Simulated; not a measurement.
**Single-point calculation, with input and output: Zn4O5 (part 2 of 2)**

Zn4O5 (slab, 27 atoms in the cell); DFT PBE+D3(BJ), scalar-relativistic, plane waves, PAW, no spin polarisation; cutoff 420 eV, 3×3×1 k-mesh, Gaussian smearing of 0.05 eV. The structure derives from an entry of the Crystallography Open Database. It belongs to a series of runs on one base structure; here: the whole at its places in the relaxed adsorbed structure.

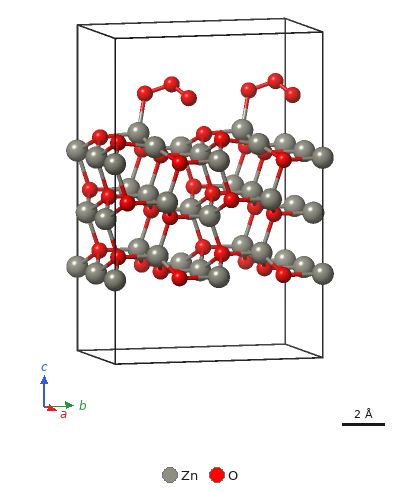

Figure 1. The structure (ball-and-stick view of the 1 × 2 repeat of the cell, with the vacuum cut short, seen slightly off an axis). An atom can appear more than once, as a periodic image.

Output, continued:
```
  k-point 0: bands = ["-28.3457", "-21.5473", "-19.2945", "-19.1000", "-18.9260", "-18.7878", "-18.7643", "-18.5412", "-18.4990", "-18.4605", "-18.3928", "-17.9076", "-17.3926", "-17.2144", "-14.9052", "-9.9771", "-9.0647", "-8.9862", "-7.5265", "-7.3354", "-7.3257", "-7.3044", "-7.2225", "-7.2009", "-7.1861", "-7.1198", "-7.1044", "-7.0448", "-6.9999", "-6.9588", "-6.9208", "-6.9199", "-6.8914", "-6.8504", "-6.7398", "-6.7154", "-6.6938", "-6.6737", "-6.6173", "-6.5949", "-6.5929", "-6.5691", "-6.5557", "-6.5457", "-6.5357", "-6.4673", "-6.4614", "-6.4011", "-6.3792", "-6.3394", "-6.2387", "-6.1783", "-6.1397", "-6.1170", "-6.1138", "-6.0791", "-5.9955", "-5.9725", "-5.9405", "-5.9321", "-5.9044", "-5.8817", "-5.8638", "-5.8525", "-5.8361", "-5.8214", "-5.7711", "-5.7259", "-5.7028", "-5.6740", "-5.5548", "-5.5467", "-5.5249", "-5.4503", "-5.4093", "-5.3899", "-5.3571", "-5.3285", "-5.3265", "-5.3056", "-5.1871", "-5.1657", "-5.0340", "-4.9281", "-4.9113", "-4.5114", "-4.4748", "-4.4225", "-4.2845", "-4.2186", "-4.1296", "-4.0602", "-3.9847", "-3.8776", "-3.7103", "-3.4841", "-3.3623", "-3.3134", "-3.0934", "-3.0393", "-2.9093", "-2.7387", "-2.6852", "-2.6336", "-2.3711", "-2.3323", "-2.2975", "-2.1938", "-2.1411", "-1.8826", "-1.8762", "-1.7268", "-1.7004", "-1.5585", "-1.4208", "-1.3862", "-1.0612", "-0.7677", "-0.2228", "0.9714", "2.3929", "2.4462", "3.6087", "3.7737", "4.0871", "4.3977", "4.4550", "4.5305", "4.6695", "4.7408", "5.0918", "5.2519", "5.4114", "5.7741", "5.9318", "6.0304", "6.2897", "6.3097", "6.3983", "6.4940", "6.5885", "6.7395", "6.8620", "7.0768"]
  k-point 1: bands = ["-28.3444", "-21.5595", "-19.1878", "-19.0357", "-18.8989", "-18.7525", "-18.7289", "-18.6598", "-18.5169", "-18.4847", "-18.4295", "-17.9176", "-17.4146", "-17.2050", "-14.9072", "-9.9841", "-9.0903", "-8.9406", "-7.5908", "-7.4319", "-7.3705", "-7.3344", "-7.3337", "-7.3136", "-7.3036", "-7.2763", "-7.2502", "-7.1618", "-7.1225", "-7.1035", "-7.0486", "-7.0196", "-6.8805", "-6.8537", "-6.8455", "-6.8169", "-6.7677", "-6.7619", "-6.7395", "-6.6980", "-6.6555", "-6.6360", "-6.6233", "-6.5865", "-6.5760", "-6.5513", "-6.4883", "-6.4481", "-6.4132", "-6.3938", "-6.3762", "-6.3299", "-6.2599", "-6.2410", "-6.2086", "-6.1831", "-6.1208", "-6.1055", "-5.9556", "-5.9552", "-5.9391", "-5.9129", "-5.8400", "-5.8205", "-5.7833", "-5.7473", "-5.6919", "-5.6733", "-5.6323", "-5.6282", "-5.5956", "-5.5703", "-5.5319", "-5.5227", "-5.4773", "-5.3742", "-5.3377", "-5.3116", "-5.1215", "-5.0828", "-5.0342", "-4.9295", "-4.8896", "-4.7294", "-4.6659", "-4.5842", "-4.3867", "-4.2693", "-4.1655", "-3.7464", "-3.6132", "-3.5188", "-3.3968", "-3.2837", "-3.2431", "-3.1992", "-3.1349", "-3.0487", "-3.0102", "-2.8733", "-2.7851", "-2.6971", "-2.6111", "-2.5640", "-2.5400", "-2.4803", "-2.4070", "-2.2479", "-2.2158", "-2.1530", "-2.1262", "-2.0352", "-1.6950", "-1.6838", "-1.6034", "-1.4522", "-1.1961", "-0.7440", "0.8487", "1.7806", "2.6375", "2.8261", "3.3890", "3.5517", "3.8631", "4.1864", "4.3055", "4.4705", "4.5489", "4.8033", "4.9825", "5.0540", "5.1770", "5.3481", "5.5333", "5.7655", "5.8090", "6.0836", "6.4029", "6.5958", "6.7454", "6.8552", "7.0051", "7.1631"]
  k-point 2: bands = ["-28.3457", "-21.5474", "-19.2063", "-19.0321", "-19.0178", "-18.8678", "-18.7259", "-18.5949", "-18.5042", "-18.4423", "-18.3855", "-17.9126", "-17.3491", "-17.2600", "-14.9050", "-9.9759", "-9.0656", "-8.9850", "-7.4033", "-7.3905", "-7.3479", "-7.3281", "-7.2618", "-7.1828", "-7.1257", "-7.0830", "-7.0708", "-7.0019", "-6.9614", "-6.9430", "-6.9317", "-6.9137", "-6.8389", "-6.8215", "-6.7799", "-6.7378", "-6.7167", "-6.6923", "-6.6760", "-6.6644", "-6.6309", "-6.6018", "-6.5788", "-6.5582", "-6.5323", "-6.4883", "-6.4428", "-6.3952", "-6.3505", "-6.2812", "-6.2615", "-6.1920", "-6.1557", "-6.0976", "-6.0704", "-6.0603", "-6.0238", "-6.0029", "-5.9650", "-5.9403", "-5.8995", "-5.8626", "-5.8496", "-5.8187", "-5.7820", "-5.7448", "-5.7310", "-5.7093", "-5.6459", "-5.6215", "-5.5930", "-5.5487", "-5.5063", "-5.4920", "-5.4537", "-5.4244", "-5.4043", "-5.3553", "-5.3279", "-5.2540", "-5.2054", "-5.1479", "-5.0316", "-4.9351", "-4.8089", "-4.6001", "-4.5223", "-4.4003", "-4.2372", "-4.1506", "-4.0029", "-3.9189", "-3.8313", "-3.6984", "-3.5690", "-3.5379", "-3.4389", "-3.3696", "-3.2555", "-3.1596", "-3.0507", "-2.8297", "-2.7474", "-2.5660", "-2.4812", "-2.4398", "-2.2932", "-2.2063", "-2.1497", "-2.0267", "-1.9784", "-1.8997", "-1.7515", "-1.6719", "-1.5982", "-1.5582", "-1.4328", "-0.7080", "0.5030", "1.5201", "1.6303", "2.7370", "3.0023", "3.5964", "3.9352", "4.3133", "4.5737", "4.9859", "5.1423", "5.2264", "5.4501", "5.5249", "5.7704", "5.9465", "6.0353", "6.2675", "6.2885", "6.3576", "6.4355", "6.6319", "6.6987", "6.7550", "6.8449", "6.9017"]
  k-point 4: bands = ["-28.3444", "-21.5595", "-19.1167", "-18.9735", "-18.9669", "-18.8170", "-18.6980", "-18.6181", "-18.5813", "-18.5125", "-18.4140", "-17.9303", "-17.3635", "-17.2588", "-14.9068", "-9.9839", "-9.0911", "-8.9397", "-7.4640", "-7.4265", "-7.3892", "-7.3711", "-7.3287", "-7.2844", "-7.2807", "-7.2623", "-7.2331", "-7.1740", "-7.1002", "-7.0321", "-7.0194", "-6.9788", "-6.9508", "-6.8688", "-6.8521", "-6.8326", "-6.8158", "-6.7955", "-6.7453", "-6.7176", "-6.6864", "-6.6584", "-6.6426", "-6.6253", "-6.5978", "-6.5704", "-6.5325", "-6.5115", "-6.4769", "-6.4335", "-6.4047", "-6.3329", "-6.2985", "-6.2174", "-6.1664", "-6.1105", "-6.0556", "-6.0272", "-5.9656", "-5.9537", "-5.9360", "-5.9105", "-5.8360", "-5.8129", "-5.7830", "-5.7658", "-5.7547", "-5.7070", "-5.6833", "-5.6419", "-5.6325", "-5.5764", "-5.5534", "-5.5072", "-5.4577", "-5.4101", "-5.3609", "-5.3499", "-5.0148", "-4.9039", "-4.8274", "-4.7289", "-4.6139", "-4.5243", "-4.5021", "-4.3536", "-4.2869", "-4.2045", "-4.0195", "-3.9485", "-3.8141", "-3.6168", "-3.4353", "-3.3796", "-3.3508", "-3.2514", "-3.1608", "-3.0919", "-3.0504", "-2.9858", "-2.9297", "-2.8055", "-2.7693", "-2.6885", "-2.5191", "-2.4827", "-2.3896", "-2.3010", "-2.2273", "-2.2113", "-2.0914", "-2.0261", "-1.9722", "-1.7592", "-1.6875", "-1.6298", "-1.4865", "-0.7470", "1.2153", "2.0013", "2.2377", "3.0750", "3.3265", "3.5923", "4.0293", "4.0867", "4.4552", "4.7381", "4.8656", "5.0016", "5.1600", "5.3239", "5.4506", "5.5583", "5.9102", "5.9534", "6.1137", "6.2481", "6.5379", "6.6517", "6.7754", "6.8553", "6.9796", "7.0566"]
```

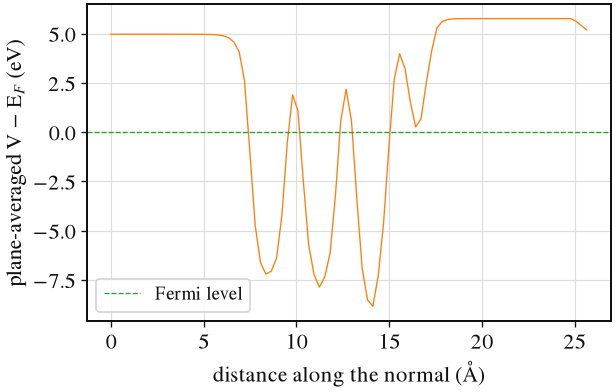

Figure 2. Plane average of the electrostatic potential energy of an electron across the cell, from the Fermi level. The vacuum level lies 5.76 eV above the Fermi level on the upper side and 4.97 eV on the lower.

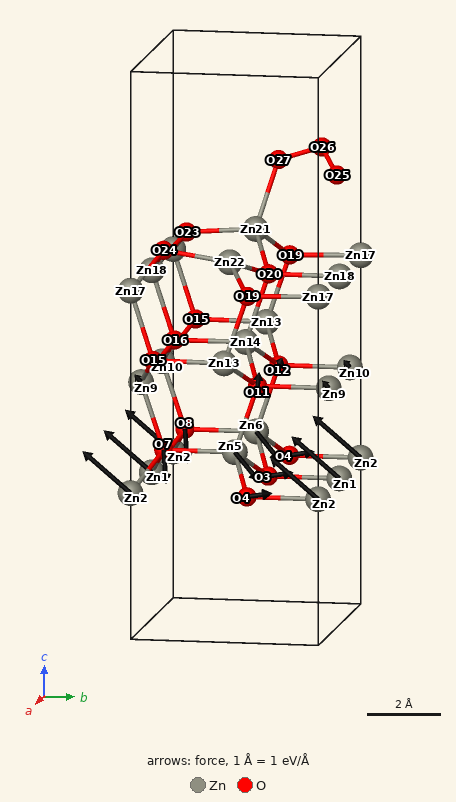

Figure 3. Forces on the atoms as black arrows (ball-and-stick view of the cell of the calculation, with the vacuum cut short, seen slightly off an axis; atoms are numbered from 1 in the order of the input); the smallest are left out. The largest act on Zn1 (1.77 eV/Å); Zn2 (1.76 eV/Å); Zn6 (1.05 eV/Å); Zn5 (1.04 eV/Å), among others. The geometry is not a stationary point of this energy.

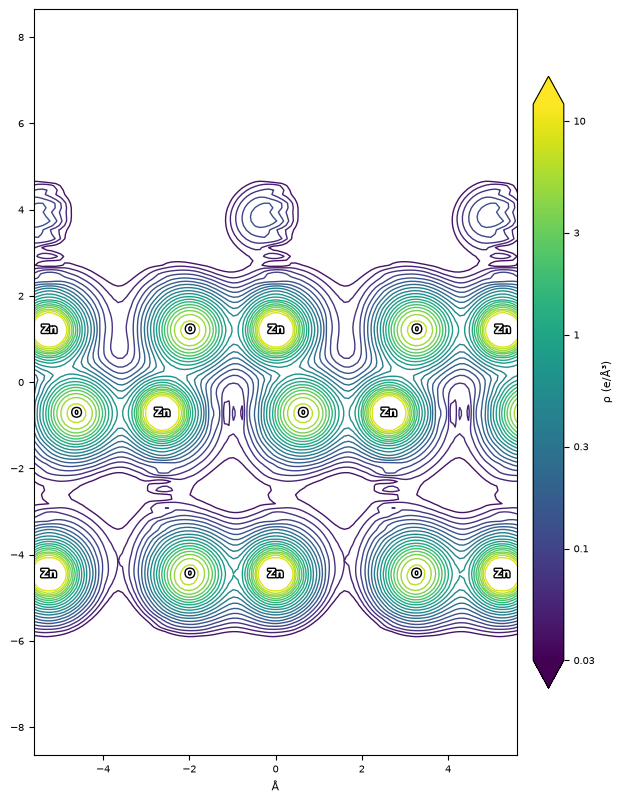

Figure 4. Valence pseudo-density on the (100) plane of the calculation cell, a cut from vacuum to vacuum. Zn–O (1.99 Å): the density is about 0.61 e/Å³ at the midpoint. Zn–O (1.99 Å): the density is about 0.57 e/Å³ at the midpoint. The density dies away to nearly zero in the vacuum. The plotted fields are those of the smooth pseudo-waves, so they aren't physical inside the PAW spheres.

Key numbers:

```tsv
quantity	value
outcome	converged
electrons treated	234
free energy	−48336.3420 eV
vacuum level above the Fermi level, top face	5.76 eV
vacuum level above the Fermi level, bottom face	4.97 eV
Fermi energy	−0.916 eV
gap on the k-point mesh	0.29 eV
vacuum level above the Fermi level (upper face)	5.76 eV
largest force (length of the vector)	1.765 eV/Å
wall time	14 s (CPU time 54 s)
peak memory	2.6 GiB
```

Hardware used: 4 threads of Intel Xeon 6975P-C (Granite Rapids). The host was shared, and the program was a development build.
